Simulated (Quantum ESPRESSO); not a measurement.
# Counting the atoms in a cell of SrSi

SrSi (space group Cmcm, No. 63), a = 4.705 Å, b = 11.097 Å and c = 3.966 Å. The picture shows the structure after relaxing cell and atoms with LDA in Quantum ESPRESSO.

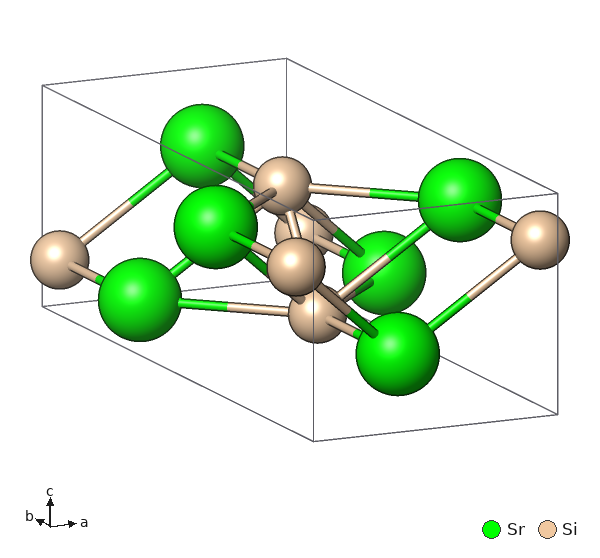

An atom on a face belongs half to this cell, one on an edge a quarter and one at a corner an eighth, since the neighbouring cells share it. That gives:

| element | place | drawn | share of each | atoms |
| --- | --- | --- | --- | --- |
| Sr | on a face | 4 | 1/2 | 2 |
| Sr | inside | 2 | 1 | 2 |
| Si | on a face | 4 | 1/2 | 2 |
| Si | inside | 2 | 1 | 2 |

So the cell holds 4 Sr and 4 Si, which is four formula units of SrSi.

Its volume is 207.06 Å³ and the atoms in it weigh 462.82 u, so the density is 462.82 × 1.6605 / 207.06 = 3.71 g/cm³.

Run time: 5.7 min on 4 MPI ranks of Arm Neoverse V2, shared host (Quantum ESPRESSO's pw.x, cell relaxation, LDA, SrSi, 4 atoms, k-mesh 8×8×8, cutoff 612.3 eV).

[This study's Quantum ESPRESSO runs used version 7.5.]
